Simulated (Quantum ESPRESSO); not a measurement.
# Magnetism of MnAlGe against volume

MnAlGe (space group P4/nmm, No. 129); a = 3.914 Å and c = 5.933 Å. Three magnetic states were followed over a range of volumes, computed with PBE in Quantum ESPRESSO (a plane-wave cutoff of 544 eV and 8 × 8 × 8 k-points); the cell was scaled and nothing relaxed.

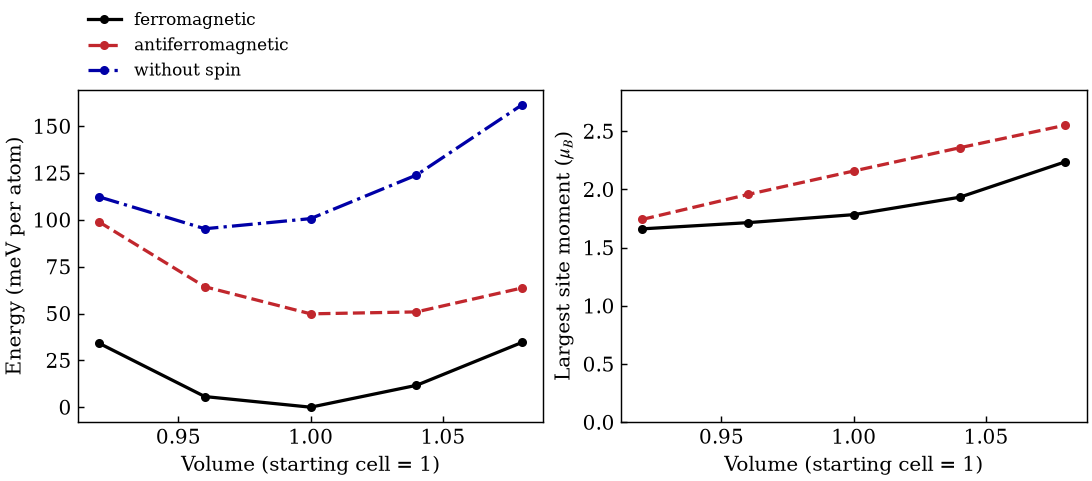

In the antiferromagnetic state all 4 magnetic neighbours at 2.77 Å are antiparallel. Of the states tried, the ferromagnetic one is lowest at every volume. In the ferromagnetic state the largest moment grows from 1.66 to 2.24 μB as the cell expands from 0.92 to 1.08. The magnetic state wants more room: its energy is lowest near 0.99, that without spin near 0.97. This is the magnetovolume effect. The measured Curie temperature is about 503 K (PMC11469258).

Measured cost of this study's runs, whether or not they are used above (Quantum ESPRESSO's pw.x, SCF, MnAlGe, 6 atoms, k-mesh 8×8×8, cutoff 544.2 eV), all on 2 MPI ranks of Intel Xeon Platinum 8488C (Sapphire Rapids), shared host:

| level | runs | wall time |
| --- | --- | --- |
| PBE, spin-polarised | 10 | 2.5 to 3.7 min each |
| PBE | 5 | 56 to 72 s each |

[This study's Quantum ESPRESSO runs used version 7.5.]
